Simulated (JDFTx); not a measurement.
# Run report: CsPbBr3, band-structure run

- system: CsPbBr3 (Pm-3m, 5 atoms in the cell)
- method: Kohn-Sham DFT of a periodic cell, LDA, PseudoDojo-SR-LDA-0.4.1-standard, no spin polarisation (JDFTx 1.7.0 (patched build))

The structure derives from an entry of the Crystallography Open Database.

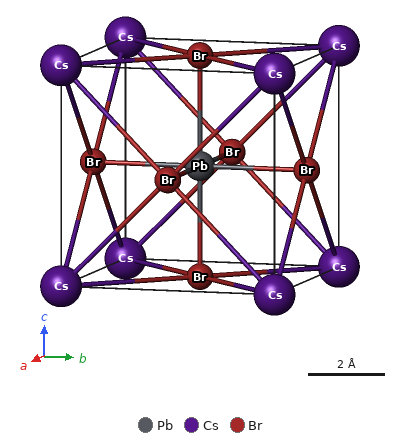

**Figure 1.** The input geometry (ball-and-stick view of the cell of the calculation, seen slightly off an axis). An atom can appear more than once, as a periodic image.

### The input
```
lattice \
   11.0926923516     0.0000000000     0.0000000000 \
    0.0000000000    11.0926923516     0.0000000000 \
    0.0000000000     0.0000000000    11.0926923516
coords-type Lattice
ion Pb     0.5000000000     0.5000000000     0.5000000000 1
ion Cs     0.0000000000     0.0000000000     0.0000000000 1
ion Br     0.5000000000     0.5000000000     0.0000000000 1
ion Br     0.5000000000     0.0000000000     0.5000000000 1
ion Br     0.0000000000     0.5000000000     0.5000000000 1

ion-species pseudo/Pb.upf
ion-species pseudo/Cs.upf
ion-species pseudo/Br.upf
elec-cutoff 28 224
elec-ex-corr lda-PW
elec-smearing Fermi 0.0018374661
elec-n-bands 30
electronic-minimize nIterations 30 energyDiffThreshold 1e-06
davidson-band-ratio 1.3
forces-output-coords Cartesian
include path.kpoints
symmetries none
fix-electron-density run.$VAR

dump-name bands.$VAR
dump End Ecomponents EigStats BandEigs Kpoints Forces
```

### File path.kpoints
```
kpoint +0.0000000000 +0.0000000000 +0.0000000000 0.020000000000
kpoint +0.0000000000 +0.0833333333 +0.0000000000 0.020000000000
kpoint +0.0000000000 +0.1666666667 +0.0000000000 0.020000000000
kpoint +0.0000000000 +0.2500000000 +0.0000000000 0.020000000000
kpoint +0.0000000000 +0.3333333333 +0.0000000000 0.020000000000
kpoint +0.0000000000 +0.4166666667 +0.0000000000 0.020000000000
kpoint +0.0000000000 +0.5000000000 +0.0000000000 0.020000000000
kpoint +0.0833333333 +0.5000000000 +0.0000000000 0.020000000000
kpoint +0.1666666667 +0.5000000000 +0.0000000000 0.020000000000
kpoint +0.2500000000 +0.5000000000 +0.0000000000 0.020000000000
kpoint +0.3333333333 +0.5000000000 +0.0000000000 0.020000000000
kpoint +0.4166666667 +0.5000000000 +0.0000000000 0.020000000000
kpoint +0.5000000000 +0.5000000000 +0.0000000000 0.020000000000
kpoint +0.4444444444 +0.4444444444 +0.0000000000 0.020000000000
kpoint +0.3888888889 +0.3888888889 +0.0000000000 0.020000000000
kpoint +0.3333333333 +0.3333333333 +0.0000000000 0.020000000000
kpoint +0.2777777778 +0.2777777778 +0.0000000000 0.020000000000
kpoint +0.2222222222 +0.2222222222 +0.0000000000 0.020000000000
kpoint +0.1666666667 +0.1666666667 +0.0000000000 0.020000000000
kpoint +0.1111111111 +0.1111111111 +0.0000000000 0.020000000000
kpoint +0.0555555556 +0.0555555556 +0.0000000000 0.020000000000
kpoint +0.0000000000 +0.0000000000 +0.0000000000 0.020000000000
kpoint +0.0454545455 +0.0454545455 +0.0454545455 0.020000000000
kpoint +0.0909090909 +0.0909090909 +0.0909090909 0.020000000000
kpoint +0.1363636364 +0.1363636364 +0.1363636364 0.020000000000
kpoint +0.1818181818 +0.1818181818 +0.1818181818 0.020000000000
kpoint +0.2272727273 +0.2272727273 +0.2272727273 0.020000000000
kpoint +0.2727272727 +0.2727272727 +0.2727272727 0.020000000000
kpoint +0.3181818182 +0.3181818182 +0.3181818182 0.020000000000
kpoint +0.3636363636 +0.3636363636 +0.3636363636 0.020000000000
kpoint +0.4090909091 +0.4090909091 +0.4090909091 0.020000000000
kpoint +0.4545454545 +0.4545454545 +0.4545454545 0.020000000000
kpoint +0.5000000000 +0.5000000000 +0.5000000000 0.020000000000
kpoint +0.4500000000 +0.5000000000 +0.4500000000 0.020000000000
kpoint +0.4000000000 +0.5000000000 +0.4000000000 0.020000000000
kpoint +0.3500000000 +0.5000000000 +0.3500000000 0.020000000000
kpoint +0.3000000000 +0.5000000000 +0.3000000000 0.020000000000
kpoint +0.2500000000 +0.5000000000 +0.2500000000 0.020000000000
kpoint +0.2000000000 +0.5000000000 +0.2000000000 0.020000000000
kpoint +0.1500000000 +0.5000000000 +0.1500000000 0.020000000000
kpoint +0.1000000000 +0.5000000000 +0.1000000000 0.020000000000
kpoint +0.0500000000 +0.5000000000 +0.0500000000 0.020000000000
kpoint +0.0000000000 +0.5000000000 +0.0000000000 0.020000000000
kpoint +0.5000000000 +0.5000000000 +0.0000000000 0.020000000000
kpoint +0.5000000000 +0.5000000000 +0.0833333333 0.020000000000
kpoint +0.5000000000 +0.5000000000 +0.1666666667 0.020000000000
kpoint +0.5000000000 +0.5000000000 +0.2500000000 0.020000000000
kpoint +0.5000000000 +0.5000000000 +0.3333333333 0.020000000000
kpoint +0.5000000000 +0.5000000000 +0.4166666667 0.020000000000
kpoint +0.5000000000 +0.5000000000 +0.5000000000 0.020000000000
```

Command:
```bash
jdftx -c 1 -i bands.in -o bands.out
```

### Output
```
*************** JDFTx 1.7.0 (patched build) ***************

Input parsed successfully to the following command list (including defaults):
[... the input with its defaults ...]

---------- Initializing the Grid ----------
R =
[      11.0927            0            0  ]
[            0      11.0927            0  ]
[            0            0      11.0927  ]
unit cell volume = 1364.93
G =
[   0.566426          0          0  ]
[          0   0.566426          0  ]
[          0          0   0.566426  ]
Minimum fftbox size, Smin = [  76  76  76  ]
Chosen fftbox size, S = [  80  80  80  ]

---------- Initializing tighter grid for wavefunction operations ----------
R =
[      11.0927            0            0  ]
[            0      11.0927            0  ]
[            0            0      11.0927  ]
unit cell volume = 1364.93
G =
[   0.566426          0          0  ]
[          0   0.566426          0  ]
[          0          0   0.566426  ]
Minimum fftbox size, Smin = [  56  56  56  ]
Chosen fftbox size, S = [  56  56  56  ]

---------- Exchange Correlation functional ----------
Initalized Slater LDA exchange.
Initalized Perdew-Wang LDA correlation.

---------- Setting up pseudopotentials ----------
Width of ionic core gaussian charges (only for fluid interactions / plotting) set to 0

Reading pseudopotential file 'pseudo/Pb.upf':
  'Pb' pseudopotential, 'SLA  PW   NOGX NOGC' functional
  Generated using ONCVPSP code by D. R. Hamann
  14 valence electrons, 3 orbitals, 6 projectors, 1001 radial grid points, with lMax = 2
    5D    l: 2   occupation: 10.0   eigenvalue: -0.782505
    6S    l: 0   occupation:  2.0   eigenvalue: -0.452800
    6P    l: 1   occupation:  2.0   eigenvalue: -0.136146
  Core radius for overlap checks: 2.30 bohrs.

Reading pseudopotential file 'pseudo/Cs.upf':
  'Cs' pseudopotential, 'SLA  PW   NOGX NOGC' functional
  Generated using ONCVPSP code by D. R. Hamann
  9 valence electrons, 3 orbitals, 8 projectors, 1001 radial grid points, with lMax = 3
    5S    l: 0   occupation:  2.0   eigenvalue: -0.988495
    5P    l: 1   occupation:  6.0   eigenvalue: -0.500015
    6S    l: 0   occupation:  1.0   eigenvalue: -0.081769
  WARNING: large normalization error in atomic orbital 2s (integral: 0.969179).
  Core radius for overlap checks: 2.04 bohrs.

Reading pseudopotential file 'pseudo/Br.upf':
  'Br' pseudopotential, 'SLA  PW   NOGX NOGC' functional
  Generated using ONCVPSP code by D. R. Hamann
  7 valence electrons, 2 orbitals, 6 projectors, 1001 radial grid points, with lMax = 2
    4S    l: 0   occupation:  2.0   eigenvalue: -0.746748
    4P    l: 1   occupation:  5.0   eigenvalue: -0.294086
  Core radius for overlap checks: 1.88 bohrs.

Initialized 3 species with 5 total atoms.

Folded 50 k-points by 1x1x1 to 50 k-points.

---------- Setting up k-points, bands, fillings ----------
No reducable k-points.
Computing the number of bands and number of electrons
Calculating initial fillings.
nElectrons:  44.000000   nBands: 30   nStates: 50

----- Setting up reduced wavefunction bases (one per k-point) -----
average nbasis = 9664.400 , ideal nbasis = 9659.218

---------- Setting up ewald sum ----------
Optimum gaussian width for ewald sums = 3.384169 bohr.
Real space sum over 729 unit cells with max indices [  4  4  4  ]
Reciprocal space sum over 2197 terms with max indices [  6  6  6  ]

---------- Allocating electronic variables ----------
Reading n from file 'run.n' ... done
Initializing wave functions:  linear combination of atomic orbitals
Note: number of bands (30) exceeds available atomic orbitals (26)

----------- Band structure minimization -------------
Minimization will be done independently for each quantum number.

---- Minimization of quantum number:     0  [ +0.0000000 +0.0000000 +0.0000000 ]  0.040000000 ----
BandDavidson: Iter:   0  Eband: -0.038431260773681
BandDavidson: Iter:   1  Eband: -0.073070211824814  dEband: -3.463895e-02
BandDavidson: Iter:   2  Eband: -0.083542021411164  dEband: -1.047181e-02
BandDavidson: Iter:   3  Eband: -0.087393684292867  dEband: -3.851663e-03
[... 871 lines of inner loops ...]
BandDavidson: Iter:  14  Eband: -0.092698830562336  dEband: -1.016728e-06
BandDavidson: Iter:  15  Eband: -0.092699509382743  dEband: -6.788204e-07
BandDavidson: Converged (dEband<1.000000e-06)
	FillingsUpdate:  mu: +0.153076296  nElectrons: 44.000000

Dumping 'bands.eigStats' ...
	eMin: -0.655768 at state 21 ( [ +0.000000 +0.000000 +0.000000 ] spin 0 )
	HOMO: +0.130511 at state 49 ( [ +0.500000 +0.500000 +0.500000 ] spin 0 )
	mu  : +0.153076
	LUMO: +0.178092 at state 32 ( [ +0.500000 +0.500000 +0.500000 ] spin 0 )
	eMax: +0.364453 at state 32 ( [ +0.500000 +0.500000 +0.500000 ] spin 0 )
	HOMO-LUMO gap: +0.047581
	Optical gap  : +0.047581 at state 32 ( [ +0.500000 +0.500000 +0.500000 ] spin 0 )
Done!
```

### Key numbers

- outcome: converged
- space group (tolerance 0.01 Å): Pm-3m (221)
- electrons treated: 44
- gap on the band path: 1.29 eV
- hardware: 1 thread of Intel Xeon (Granite Rapids), 176 GiB of memory available, shared host
- wall time: 2.1 min
- peak memory: 0.35 GiB

Notes on the run: WARNING: large normalization error in atomic orbital 2s (integral: 0.969179). Points of doubt noted for this run: coarse mesh. Spin–orbit coupling is left out, which matters for Pb. The k-point mesh is coarse for a cell of this size, so the results may not be converged.
